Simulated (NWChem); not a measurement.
# PBE0/def2-SVPD run of CHCl2F (dichlorofluoromethane)

We compute energy and forces of CHCl2F (dichlorofluoromethane). 

Program for the calculation: NWChem 7.3.0.

**What was measured.**

NIST CCCBDB quotes, for the gas: dipole moment 1.29 D.

The results are compared with them further down.

## 1. The structure to begin with

CHCl2F: 5 atoms, total charge 0, spin state singlet. As SMILES, `FC(Cl)Cl`. Geometry: relaxed at PBE0-D4/def2-TZVP.

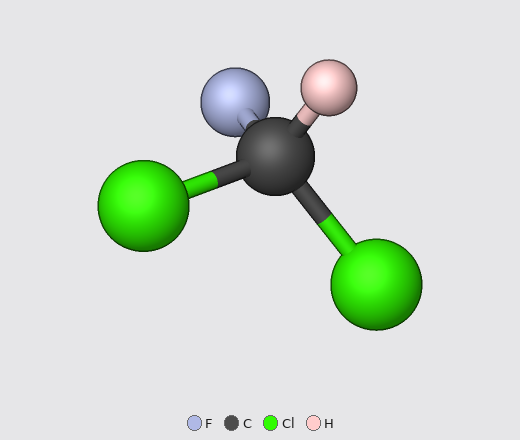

Viewed from a chosen angle; fluorine light blue, carbon dark grey, chlorine green, hydrogen pink.

## 2. Energy and forces at PBE0/def2-SVPD

The input, test.xyz:

```xyz
5
CHCl2F PBE0
F     -0.590600     0.132500     1.230400
C      0.006400     0.099400     0.030700
Cl     1.459900    -0.886800     0.126900
Cl    -1.120400    -0.525200    -1.167100
H      0.294600     1.106400    -0.262500
```

The input, run.py:

```python
from ase.io import read
from ase.calculators.nwchem import NWChem

atoms = read('test.xyz')

calc = NWChem(
    label='test',
    theory='dft',
    memory='2200 mb',
    basis='def2-SVPD',
    basispar='spherical bse',
    dft={'xc': 'pbe0', 'mult': '1', 'grid': 'fine', 'convergence': 'energy 1e-08', 'iterations': '100', 'mulliken': None},
)
atoms.calc = calc

forces = atoms.get_forces()
print(f"energy = {atoms.get_potential_energy():.6f} eV")
print("forces (eV/A):")
for s, f in zip(atoms.symbols, forces):
    print(f"{s:2s} {f[0]:10.5f} {f[1]:10.5f} {f[2]:10.5f}")
print("dipole (e A):", atoms.get_dipole_moment().round(4))
```

The run is started by

```console
export ASE_NWCHEM_COMMAND="nwchem PREFIX.nwi > PREFIX.nwo"
python run.py
```

The log of the run:

```text
energy = -28793.035182 eV
forces (eV/A):
F     0.01332    0.00082   -0.02638
C    -0.11174   -0.17519    0.17396
Cl    0.14192   -0.08048    0.03018
Cl   -0.12280   -0.04309   -0.10248
H     0.07929    0.29794   -0.07528
dipole (e A): [ 0.0842  0.2291 -0.1038]
```

The calculator wrote test.nwi:

```
title "test"

permanent_dir test

scratch_dir test

start test

geometry units angstrom nocenter noautosym noautoz
  F  -5.9060000000000001e-01 1.3250000000000001e-01 1.2303999999999999e+00
  C  6.4000000000000003e-03 9.9400000000000002e-02 3.0700000000000002e-02
  Cl 1.4599000000000000e+00 -8.8680000000000003e-01 1.2690000000000001e-01
  Cl -1.1204000000000001e+00 -5.2520000000000000e-01 -1.1671000000000000e+00
  H  2.9459999999999997e-01 1.1064000000000001e+00 -2.6250000000000001e-01
end

memory 2200 mb

basis spherical bse noprint
   * library def2-SVPD
end

dft
  xc pbe0
  mult 1
  grid fine
  convergence energy 1e-08
  iterations 100
  mulliken
end

task dft gradient
```

test.nwo, cut to the lines that bear on the results:

```text
[...]
          Wavefunction type:  closed shell.
          No. of atoms     :     5
          No. of electrons :    50
[...]
          Charge           :     0
          Spin multiplicity:     1
[...]
          AO basis - number of functions:   105
[...]
              XC Information
              --------------
                         PBE0 Method XC Functional
                     Hartree-Fock (Exact) Exchange  0.250
          PerdewBurkeErnzerhof Exchange Functional  0.750
            Perdew 1991 LDA Correlation Functional  1.000 local
           PerdewBurkeErnz. Correlation Functional  1.000 non-local
[...]
 d= 0,ls=0.0,diis     1  -1057.9819738350 -1.27D+03  2.01D-02  1.21D+00     1.9
[...]
 d= 0,ls=0.0,diis     8  -1058.1245349456 -8.81D-09  3.78D-06  1.20D-07    12.8
         Total DFT energy =    -1058.124534945650
      One electron energy =    -1882.398104445041
           Coulomb energy =      684.567482494394
    Exchange-Corr. energy =      -72.248188871702
 Nuclear repulsion energy =      211.954275876699
[...]
      Total Density - Mulliken Population Analysis
     ---------------------------------------------
    Atom       Charge   Shell Charges
 -----------   ------   -------------------------------------------------------
    1 F    9     9.36   1.99  1.15  0.79  0.06  3.33  1.89  0.13  0.01  0.01
    2 C    6     5.16   1.99  0.98 -0.18 -0.12  1.91  0.60  0.11 -0.11
    3 Cl  17    17.31   2.00  1.98  1.28  0.67  0.01  5.93  2.15  3.01  0.20  0.03  0.03
    4 Cl  17    17.31   2.00  1.98  1.28  0.67  0.01  5.93  2.15  3.01  0.20  0.03  0.03
    5 H    1     0.86   0.75  0.04  0.02  0.05
[...]
  wavefunction    = closed shell
                         DFT ENERGY GRADIENTS
    atom               coordinates                        gradient
                 x          y          z           x          y          z
   1 F      -1.116072   0.250389   2.325119   -0.000259  -0.000016   0.000513
   2 C       0.012094   0.187839   0.058015    0.002173   0.003407  -0.003383
   3 Cl      2.758811  -1.675809   0.239806   -0.002760   0.001565  -0.000587
   4 Cl     -2.117249  -0.992484  -2.205499    0.002388   0.000838   0.001993
   5 H       0.556713   2.090793  -0.496053   -0.001542  -0.005794   0.001464
[...]
```

Run time: 20 s. Hardware: 1 thread of Intel Xeon Platinum 8488C (Sapphire Rapids), shared host; peak memory 0.12 GiB.

## 3. Results

At PBE0/def2-SVPD:

| quantity | value |
| --- | --- |
| total energy | -1058.12453 Eh |
| dipole moment | 1.27 D |
| HOMO energy | -9.28 eV |
| LUMO energy | -0.53 eV |
| HOMO–LUMO gap | 8.76 eV |
| largest force on an atom | 0.317 eV/Å |

Mulliken charges run from -0.36 on F1 to +0.84 on C2; in a basis this large or diffuse they mean little. The largest force is 0.32 eV/Å: the shape isn't a stationary point for this species at this level. The measured dipole moment is 1.29 D (NIST CCCBDB); the computed value is 0.02 D (1.2 %) too low.
